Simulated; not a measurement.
Geometry relaxation, with input and output: Al3Pt (part 1 of 2)

Al3Pt (slab, 8 atoms in the cell), computed with DFT, PBEsol, plane waves, PAW, Ueff = 8 eV on Pt d, no spin polarisation.

The structure derives from an entry of the Crystallography Open Database. Figures and captions count atoms from 1; the log counts them from 0 in places.

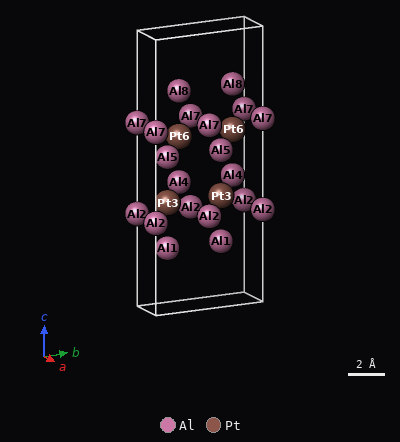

The input geometry (spheres-only view of the 1 × 2 repeat of the cell, with the vacuum cut short, seen slightly off an axis; atoms are numbered from 1 in the order of the input).

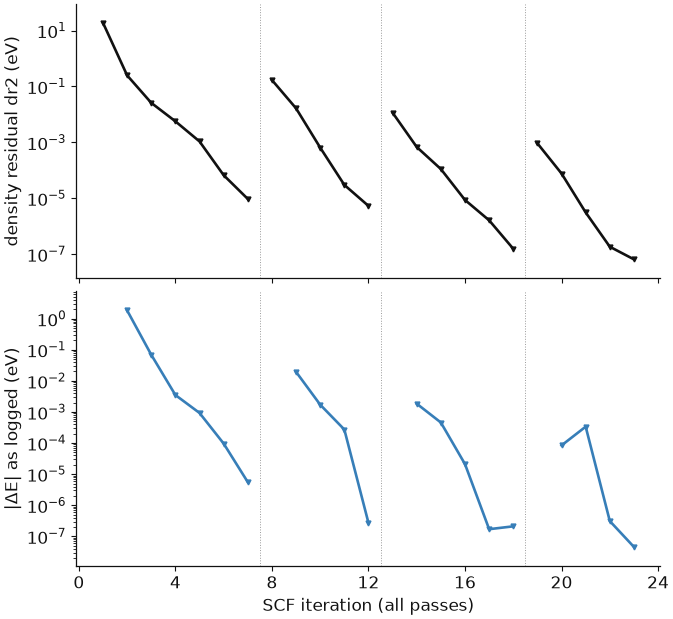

Convergence of the self-consistent field: density residual dr2 and size of the energy change against the SCF iteration. The dotted lines part the SCF passes of the relaxation: geometry steps, rejected trials and re-solves on a re-selected basis. The passes take 7, 5, 6 and 5 iterations.

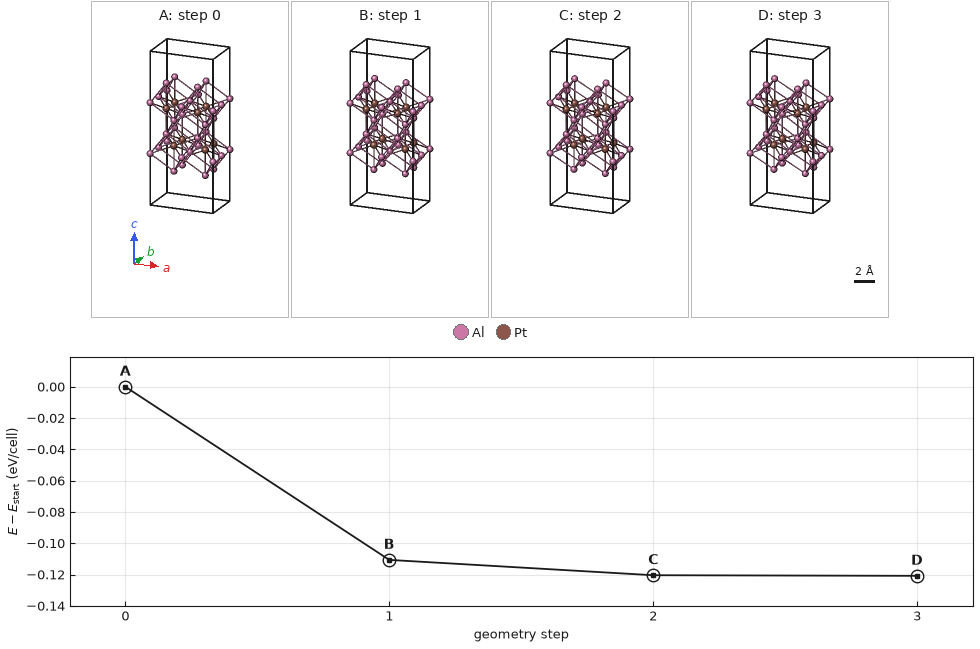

Frames of the relaxation (ball-and-stick view of the 2 × 2 repeat of the cell, with the vacuum cut short, seen slightly off an axis) above the curves, on which the letters mark them (the first geometry is step 0 here and step 1 in the log).

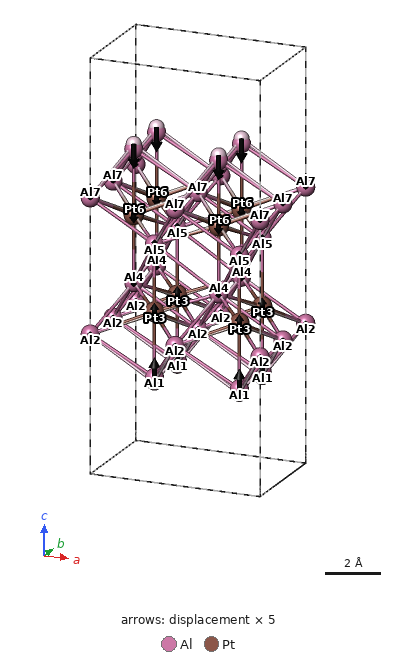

Start (faint) and end (solid) with the displacements as black arrows, magnified 5 times (ball-and-stick view of the 2 × 2 repeat of the cell, with the vacuum cut short, seen slightly off an axis). Over 3 geometry steps the energy falls by 0.121 eV per cell of the calculation. Largest force component: 0.5 eV/Å at the start, 0.013 eV/Å at the end. The largest moves, 0.19 Å, are those of Al1 and Al8. Largest moves by element: Al 0.19 Å, Pt 0.08 Å. The cell stays as it was. Among the contacts that change: Al1–Pt3 2.575 → 2.468 Å, Al1–Al2 2.973 → 2.881 Å, Al4–Al5 2.973 → 3.024 Å, Al4–Pt6 2.575 → 2.536 Å. Among the angles that change: Al7–Al8–Al7 90.0° → 93.7°, Pt6–Al8–Al7 54.7° → 57.4°. (Atoms are counted from 1 in the order of the input.)

The input and output of the run follow.

## Input file
```yaml
crystal:
  lattice:
    - [4.2047455724, 0.0, 0.0]
    - [-2.1023727862, 3.6414164821, 0.0]
    - [0.0, 0.0, 23.5829009588]
  atoms:
    - { symbol: Al, position: [0.6666666667, 0.3333333333, 0.3180270321] }
    - { symbol: Al, position: [0.0, 0.0, 0.3908162193] }
    - { symbol: Pt, position: [0.6666666667, 0.3333333333, 0.4272108128] }
    - { symbol: Al, position: [0.3333333333, 0.6666666667, 0.4636054064] }
    - { symbol: Al, position: [0.6666666667, 0.3333333333, 0.5363945936] }
    - { symbol: Pt, position: [0.3333333333, 0.6666666667, 0.5727891872] }
    - { symbol: Al, position: [0.0, 0.0, 0.6091837807] }
    - { symbol: Al, position: [0.3333333333, 0.6666666667, 0.6819729679] }
kpoints:
  mp_grid: { grid: [9, 9, 1] }
hamiltonian:
  xc: pbesol
  hubbard: { sites: [{ species: Pt, l: d, u_eff: 8.0 }], double_counting: fll }
scf:
  occupations: { method: gaussian, width: 0.1 }
output:
  forces: true
  eigenvalues: true
relax:
  adjacent_minimum: "off"
  f_tol: 0.02
  max_steps: 60
efield:
  axis: 3
  dipole_correction: true
  ramp_width: 0.04
```

Launched with:
```bash
dft run input.yaml --threads 2 --pin off --max-ram 5632MiB --backend cpu --events-out ev --progress --plain --runs-dir out
```

## Output
```
Al: projections on atomic orbitals take those of the free atom [Ne] 3s2 3p1, of charge +0.00 (hamiltonian.pseudopotentials.projection_atoms); the dataset's partial waves leave at most 3.3e-8 of an orbital's norm unspanned inside its sphere
Pt: projections on atomic orbitals take those of the free atom [Kr 4d10 4f14] 5s2 5p6 5d9 6s1, of charge +0.00 (hamiltonian.pseudopotentials.projection_atoms); the dataset's partial waves leave at most 9.1e-5 of an orbital's norm unspanned inside its sphere
Engine: dft, x86_64-unknown-linux-gnu
Pseudopotentials: kind: paw
Pseudopotential: Al, paw, valence charge 3, recommended cutoff 420 eV (normal), Al.paw
Pseudopotential: Pt, paw, valence charge 18, recommended cutoff 420 eV (normal), Pt.paw
Functional definition: PBEsol
  exchange = pbesol_x
  correlation = pbesol_c
Crystal: 8 atoms, lattice volume = 361.083 Å³
Basis set: ecut = 420 eV, 6949 PW (Γ), exchange–correlation on 60×60×320 points (8 copies of the dense FFT grid, shifted against one another)
Bands: 35, of which v1, the nominal top of the filled ones, is band 27 counted from 1 (26 counted from 0)
Symmetry: 6 space group operations
k-points: 12 of 81 (time reversal used)
Non-local potential: Al, projectors of the file, l = 0: 2, l = 1: 2, l = 2: 1
Non-local potential: Pt, projectors of the file, l = 0: 3, l = 1: 2, l = 2: 2, l = 3: 1
PAW form: soft (Blöchl's): semilocal exchange-correlation on the pseudo side does not see the compensation charge
PAW frozen core: Al, regenerated for the run's functional, and the local potential with it (the file was generated under x = pbe(κ = 0.804, μ = 0.2195149727645171), c = pbe(β = 0.06672455060314922))
PAW frozen core: Pt, regenerated for the run's functional, and the local potential with it (the file was generated under x = pbe(κ = 0.804, μ = 0.2195149727645171), c = pbe(β = 0.06672455060314922))
PAW one-centre angular grid: Al, 110 points (default); XC on 64 Gauss nodes
PAW one-centre angular grid: Pt, 590 points (default); XC on 64 Gauss nodes
Initial density: superposition of atomic densities (neutral atoms: chi_scale 0, normalization atom)
Initial wavefunctions: pseudopotential atomic-orbital guess
Functional: x = pbesol(κ = 0.804, μ = 0.12345679012345678), c = pbesol(β = 0.046)
SCF iter   1: F=—  HF=-27912.326342 eV  |F-HF|=—  |Δ(HF+E_count)|=         —  Δρ=2.61e-2  dr2=1.89e1  ethr=3.10e-3  p=0.000 e·Å  D=2.88e-14 V/Å  ΔV_dip=-0.00 eV  dr2_dipole=9.12e-9  V_vac-E_F(+/−)=5.99/5.99 eV  ⟨swp⟩=10.7  Hψ=2370  notcnv=0
efield: sawtooth ramp at fractional position 0.9800 (placed from the atoms, in the widest stretch of the axis that holds none; the zero of the levels goes with the place), width 0.0400; the density the first Hamiltonian is built on has a dipole p = 0.000 e·Å; the dipole correction subtracts the counter field D = 2.88e-14 V/Å, which shifts the + side's vacuum level by -0.00 eV against the − side's; the planar-averaged density in the ramp window peaks in size at 4.2e-7 e/Å³
preconditioner: auto → LDOS  [metal: Δε(μ)=0.026 eV  Ē_g=7.991 eV  σ=0.100 eV  W_gap=0.14  n_scr=56 (ndim 8)  ℏωp=12.0 eV  f_vac=0.473  D(μ)=3.44/eV (n_scr^D=8)  β→1.0]
SCF iter   2: F=—  HF=-27910.481802 eV  |F-HF|=—  |Δ(HF+E_count)|=    1.84e0  Δρ=5.50e-3  dr2=2.49e-1  ethr=3.10e-3  p=-0.000 e·Å  D=-1.03e-4 V/Å  ΔV_dip=0.00 eV  dr2_dipole=5.11e-6  V_vac-E_F(+/−)=4.14/4.13 eV  ⟨swp⟩=4.4  Hψ=877  notcnv=0  defer=32
SCF iter   3: F=—  HF=-27910.412874 eV  |F-HF|=—  |Δ(HF+E_count)|=   6.89e-2  Δρ=2.42e-3  dr2=2.59e-2  ethr=4.62e-4  p=-0.000 e·Å  D=-4.63e-5 V/Å  ΔV_dip=0.00 eV  dr2_dipole=1.04e-6  V_vac-E_F(+/−)=4.28/4.28 eV  ⟨swp⟩=2.6  Hψ=744  notcnv=0  defer=30
SCF iter   4: F=—  HF=-27910.409371 eV  |F-HF|=—  |Δ(HF+E_count)|=   3.50e-3  Δρ=8.31e-4  dr2=5.66e-3  ethr=4.80e-5  p=-0.000 e·Å  D=-1.93e-5 V/Å  ΔV_dip=0.00 eV  dr2_dipole=2.07e-7  V_vac-E_F(+/−)=4.32/4.32 eV  ⟨swp⟩=2.9  Hψ=792  notcnv=0  defer=30
SCF iter   5: F=—  HF=-27910.408443 eV  |F-HF|=—  |Δ(HF+E_count)|=   9.28e-4  Δρ=3.72e-4  dr2=1.08e-3  ethr=1.05e-5  p=-0.000 e·Å  D=-7.33e-6 V/Å  ΔV_dip=0.00 eV  dr2_dipole=3.32e-8  V_vac-E_F(+/−)=4.36/4.36 eV  ⟨swp⟩=1.5  Hψ=405  notcnv=0  defer=30
SCF iter   6: F=—  HF=-27910.408347 eV  |F-HF|=—  |Δ(HF+E_count)|=   9.62e-5  Δρ=1.24e-4  dr2=6.70e-5  ethr=2.01e-6  p=-0.000 e·Å  D=-2.56e-8 V/Å  ΔV_dip=0.00 eV  dr2_dipole=7.76e-10  V_vac-E_F(+/−)=4.37/4.37 eV  ⟨swp⟩=2.5  Hψ=603  notcnv=0  defer=30
SCF iter   7: F=-27910.408350 eV  HF=-27910.408352 eV  |F-HF|=1.68e-6  |Δ(HF+E_count)|=   5.54e-6  Δρ=4.52e-5  dr2=9.49e-6  ethr=1.85e-8  p=0.000 e·Å  D=2.29e-7 V/Å  ΔV_dip=-0.00 eV  dr2_dipole=9.01e-11  V_vac-E_F(+/−)=4.37/4.37 eV  ⟨swp⟩=17.5  Hψ=2542  notcnv=0
SCF 1 converged in 7 iterations: F = -27910.408350 eV  dr2 = 9.49e-6
  greatest PAW one-centre occupation: 1.000 electrons in one spin orbital (limit 2), on the Pt atom at site 2 (counted from 0), in its partial waves of l = 0
relax step   1: F+E_penalty+E_count = -27910.40835048 eV  Δ(F+E_penalty+E_count) = +0.000e0 eV  max|allowed force component| = 5.017e-1 eV/Å  Δτ_max = 0.0000 Å  (7 SCF iters, dr2 threshold 1.00e-5 eV, accepted)
Initial density: handed on by an earlier stage of this run
Initial wavefunctions: those handed on with the density
iter 1 solved again at ethr=3.05e-4 eV; its pass at ethr=3.10e-3 eV (dr2=1.65e-1 eV) is discarded
SCF iter   1: F=—  HF=-27910.540349 eV  |F-HF|=—  |Δ(HF+E_count)|=         —  Δρ=3.96e-3  dr2=1.70e-1  ethr=3.05e-4  p=0.000 e·Å  D=2.29e-7 V/Å  ΔV_dip=-0.00 eV  dr2_dipole=8.59e-11  V_vac-E_F(+/−)=4.41/4.41 eV  ⟨swp⟩=1.7  Hψ=1836  notcnv=0  defer=16
efield: sawtooth ramp at fractional position 0.9800 (handed on by an earlier solve), width 0.0400; the density the first Hamiltonian is built on has a dipole p = 0.000 e·Å; the dipole correction subtracts the counter field D = 2.29e-7 V/Å, which shifts the + side's vacuum level by -0.00 eV against the − side's; the planar-averaged density in the ramp window peaks in size at 1.1e-6 e/Å³
preconditioner: auto → LDOS  [metal: Δε(μ)=0.029 eV  Ē_g=7.613 eV  σ=0.100 eV  W_gap=0.16  n_scr=56 (ndim 8)  ℏωp=12.0 eV  f_vac=0.491  D(μ)=5.24/eV (n_scr^D=12)  β→1.0]
SCF iter   2: F=—  HF=-27910.520942 eV  |F-HF|=—  |Δ(HF+E_count)|=   1.94e-2  Δρ=8.16e-4  dr2=1.65e-2  ethr=3.05e-4  p=0.000 e·Å  D=2.29e-7 V/Å  ΔV_dip=-0.00 eV  dr2_dipole=2.11e-11  V_vac-E_F(+/−)=4.35/4.35 eV  ⟨swp⟩=1.9  Hψ=494  notcnv=0  defer=16
SCF iter   3: F=—  HF=-27910.519232 eV  |F-HF|=—  |Δ(HF+E_count)|=   1.71e-3  Δρ=2.28e-4  dr2=6.49e-4  ethr=3.06e-5  p=0.000 e·Å  D=4.05e-8 V/Å  ΔV_dip=-0.00 eV  dr2_dipole=1.75e-11  V_vac-E_F(+/−)=4.32/4.32 eV  ⟨swp⟩=1.8  Hψ=495  notcnv=0  defer=16
SCF iter   4: F=—  HF=-27910.518960 eV  |F-HF|=—  |Δ(HF+E_count)|=   2.72e-4  Δρ=6.77e-5  dr2=3.01e-5  ethr=1.20e-6  p=0.000 e·Å  D=6.30e-9 V/Å  ΔV_dip=-0.00 eV  dr2_dipole=6.26e-16  V_vac-E_F(+/−)=4.31/4.31 eV  ⟨swp⟩=2.3  Hψ=635  notcnv=0  defer=22
SCF iter   5: F=-27910.518957 eV  HF=-27910.518960 eV  |F-HF|=2.56e-6  |Δ(HF+E_count)|=   2.71e-7  Δρ=2.63e-5  dr2=5.34e-6  ethr=2.91e-8  p=0.000 e·Å  D=1.13e-8 V/Å  ΔV_dip=-0.00 eV  dr2_dipole=6.55e-13  V_vac-E_F(+/−)=4.31/4.31 eV  ⟨swp⟩=14.7  Hψ=2290  notcnv=0
SCF 2 converged in 5 iterations: F = -27910.518957 eV  dr2 = 5.34e-6
relax step   2: F+E_penalty+E_count = -27910.51895737 eV  Δ(F+E_penalty+E_count) = -1.106e-1 eV  max|allowed force component| = 1.477e-1 eV/Å  Δτ_max = 0.1666 Å  (5 SCF iters, dr2 threshold 1.57e-5 eV, accepted)
```

Run time: the run behind this (8 atoms in its input) took 25 s on 2 threads of Intel Xeon Platinum 8259CL (Skylake/Cascade Lake), with a peak memory of 0.68 GiB. The host was shared, and the program was a development build.
